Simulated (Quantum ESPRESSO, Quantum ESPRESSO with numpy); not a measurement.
# What limits the mobility in CaS (Oldhamite), part 2 of 2

Aim: how strongly do carriers in CaS (Oldhamite) couple to the lattice, and what mobility can be expected?

Quantum ESPRESSO 7.5; DFT PBE, scalar-relativistic, plane waves, GBRV ultrasoft pseudopotentials.

So far. Step 3 (Effective masses): The refined gap is 2.355 eV, within a few meV of the value on the ground-state mesh. The valence top is threefold here, which spin–orbit coupling would split. Step 4 (Deformation potentials): One per cent more volume, by uniform scaling, moves the gap of 2.35 eV by +23 meV.

The database entry behind the starting cell differs from later determinations by our own check (0.1 to 0.3 % short, probably kX units), so it need not match the best structure at ambient conditions.

## (8) Polaron and mobility models (continued)

Parabolic valleys; elastic rates added, polar scattering with in-scattering (Rode's ladder). Holes at 300 K, model:

```csv
n = N_ionised (cm^-3),mobility (cm²/Vs),|S| (uV/K),conductivity (S/cm),power factor (uW/cm K²)
1.00e15,30.3,1111,0.00485,0.00599
1.00e16,30.1,913,0.0483,0.0403
1.00e17,29.3,717,0.469,0.241
1.00e18,26.1,525,4.18,1.15
1.00e19,21.1,338,33.8,3.87
1.00e20,18.3,162,293,7.69
```

Isotropic Froehlich model, one effective LO mode; binding, v, w, mass and radius near 0 K, while the mobility takes v and w at 300 K. Polarons, by row:

```csv
carrier,Froehlich alpha,alpha hw (meV),Feynman binding energy (meV),v,w,model mass v²/w² (band masses),radius (Å),Hellwarth mobility at 300 K (cm²/Vs)
electron,1.48,62.5,64,3.12,2.75,1.29,27.3,45.3
hole,1.86,78.4,80.8,3.18,2.69,1.39,19.3,16
```

300 K, model. Table of mobility by carriers; values in cm²/Vs:

| carriers (cm^-3) | electron, mobility | hole, mobility |
| --- | --- | --- |
| 1.0e15 | 79.4 | 30.3 |
| 1.0e16 | 78.9 | 30.1 |
| 1.0e17 | 75.8 | 29.3 |
| 1.0e18 | 65.7 | 26.1 |
| 1.0e19 | 53 | 21.1 |
| 1.0e20 | 46.2 | 18.3 |

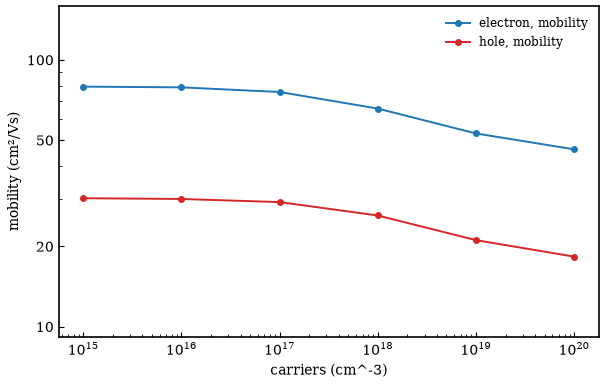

Mobility, plotted against carriers.

Models at n = N_ionised = 1e16 cm^-3; no intervalley or optical deformation scattering. Table of electron mobility by temperature; values in cm²/Vs:

| temperature (K) | Hellwarth polaron | acoustic | polar optical | impurity | total |
| --- | --- | --- | --- | --- | --- |
| 100 | 575 | 6940 | 3410 | 13700 | 1640 |
| 150 | 154 | 3780 | 591 | 22100 | 466 |
| 200 | 82.7 | 2450 | 229 | 31300 | 201 |
| 300 | 45.3 | 1340 | 85.1 | 51700 | 78.9 |
| 400 | 33.6 | 868 | 52.4 | 74200 | 49 |
| 500 | 27.9 | 621 | 39.8 | 98500 | 37.1 |
| 700 | 22.2 | 375 | 29.5 | 1.5e5 | 26.9 |

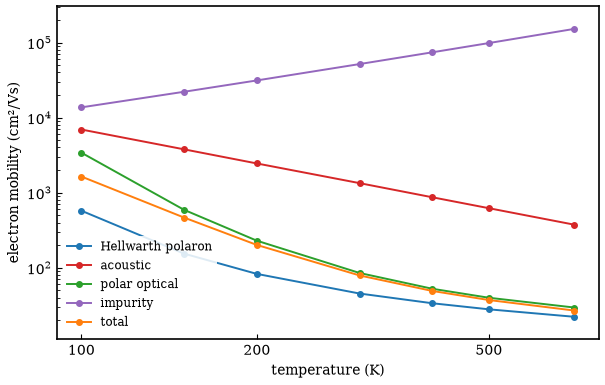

Electron mobility against temperature.

Models at n = N_ionised = 1e16 cm^-3; no intervalley or optical deformation scattering. The hole mobility by temperature; values in cm²/Vs:

| temperature (K) | Hellwarth polaron | acoustic | polar optical | impurity | total |
| --- | --- | --- | --- | --- | --- |
| 100 | 203 | 2300 | 1310 | 7730 | 643 |
| 150 | 54.3 | 1250 | 228 | 12600 | 178 |
| 200 | 29.1 | 815 | 88.2 | 17900 | 76.8 |
| 300 | 16 | 443 | 32.8 | 29700 | 30.1 |
| 400 | 12 | 288 | 20.2 | 42800 | 18.7 |
| 500 | 10 | 206 | 15.3 | 56900 | 14.1 |
| 700 | 8.05 | 124 | 11.4 | 88000 | 10.2 |

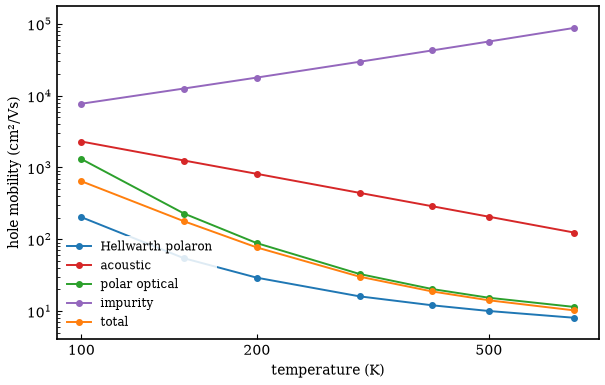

Hole mobility against temperature.

Formulas: α = (e²/4πε₀ħ)(1/ε∞ − 1/ε₀)√(m/2ħω) with the density-of-states mass of one valley; Feynman's variational v and w at temperature (Ōsaka), with Hellwarth's mobility on the conductivity mass; acoustic rate ∝ D² kT g(E)/C; Brooks–Herring impurities; elastic rates added at each energy, and the polar term solved with its in-scattering on Rode's ladder of energies E ± ħω; hydrogenic level 13.6 eV · m/ε₀² on the conductivity mass. The relaxation-time rows were computed again from the same inputs, since a first pass had left out the in-scattering and read low.

The models took:

| Item | Value |
| --- | --- |
| masses from | DFT PBE, scalar-relativistic, plane waves, GBRV ultrasoft pseudopotentials  |
| coupling from | DFT PBE, scalar-relativistic, plane waves, GBRV ultrasoft pseudopotentials  |
| ε∞ | 5.026  |
| ε static | 11.89  |
| LO energy | 42.19 meV, effective (Hellwarth-Biaggio B) |
| longitudinal modulus | 115.7 GPa |
| potential reference | deepest semicore band  |
| electron DOS mass | 0.516 m_e, one valley and band |
| electron conductivity mass | 0.42 m_e |
| electron valleys or bands | 3  |
| electron deformation potential | 5.83 eV (0.5 at least) |
| hole DOS mass | 0.812 m_e, one valley and band |
| hole conductivity mass | 0.868 m_e |
| hole valleys or bands | 3  |
| hole deformation potential | 5.01 eV (0.5 at least) |

## (9) What came out

```json
{
  "electron polaron": "α = 1.48, binding 64 meV, Hellwarth mobility (polar modes) 45.3 cm²/Vs at 300 K",
  "hole polaron": "α = 1.86, binding 80.8 meV, Hellwarth mobility (polar modes) 16 cm²/Vs at 300 K",
  "electron mobility, model, 300 K, 1e17 cm⁻³": "75.8 cm²/Vs",
  "hole mobility, model, 300 K, 1e17 cm⁻³": "29.3 cm²/Vs",
  "electron hydrogenic level": "40.5 meV, effective-mass donor or acceptor, conductivity mass and static constant",
  "electron bohr radius": "15 Å",
  "hole hydrogenic level": "83.6 meV, effective-mass donor or acceptor, conductivity mass and static constant",
  "hole bohr radius": "7.24 Å",
  "Fröhlich estimate of the gap shift": "-140.9 meV, zero-point, weak-coupling estimate",
  "Wannier exciton binding": "153, 27.3 meV, with eps_inf and with eps_static"
}
```

**Reading.** The relaxation-time mobilities include in-scattering, computed again from the inputs after a first pass without it. Both carriers couple with intermediate strength, and form large polarons of raised mass. The continuum model cannot tell whether a carrier traps itself on a few atoms, as holes do in many halides and oxides. Two models stand side by side: the polaron model dresses the carrier and counts polar modes alone, while the relaxation-time model keeps the bare mass and adds acoustic and impurity scattering, so their mobilities need not agree. Hellwarth's formula also reads low where kT is well under the phonon energy, by about 3kT/2ħω. For electrons at 300 K and 1e16 cm⁻³ the polar optical scattering limits the model's mobility. For holes at 300 K and 1e16 cm⁻³ the polar optical scattering limits the model's mobility. These are closed-form models on parabolic, isotropic bands, good for trends. They leave out intervalley, optical deformation and piezoelectric scattering, so where polar coupling is weak the mobilities can be several times too high, for holes up to ten times. Semilocal functionals usually give gaps that are too small, and light masses that are too light along with them. Without spin–orbit coupling the valence top is threefold; the coupling would split off one band and change the heavy-hole masses.

Measured cost of this study's runs, whether or not they are used above (PBE, CaS, 2 atoms, cutoff 40 Ry), on shared hosts:

| program | run | k-mesh | hardware | runs | wall time |
| --- | --- | --- | --- | --- | --- |
| Quantum ESPRESSO's pw.x | SCF | 8×8×8 | 4 MPI ranks of Arm Neoverse V2 | 1 | 3.9 s |
| Quantum ESPRESSO's pw.x | bands at fixed density | – | 4 MPI ranks of Arm Neoverse V2 | 1 | 5.3 s |
| Quantum ESPRESSO's ph.x | phonons by linear response | 8×8×8 | 4 MPI ranks of Arm Neoverse V2 | 1 | 38 s |
| Quantum ESPRESSO's dynmat.x | zone-centre modes, IR and Raman | 8×8×8 | 1 thread of Arm Neoverse V2 | 2 | 0.47 s each |

Each time is that of one step. Some steps read the files of earlier runs, which need not all be listed here.

[Launcher and loader lines and one remark on files are left out of these logs.]

[Logs are printed without paths, hosts, clocks, repeated set-up lines and the standing remarks that a program may print on its own settings, such as how far it seeks lower states.]

[Hosts, paths, dates, database ids (printed as entryN), source tags and the programs' standing remarks are cut or masked in the printed files.]
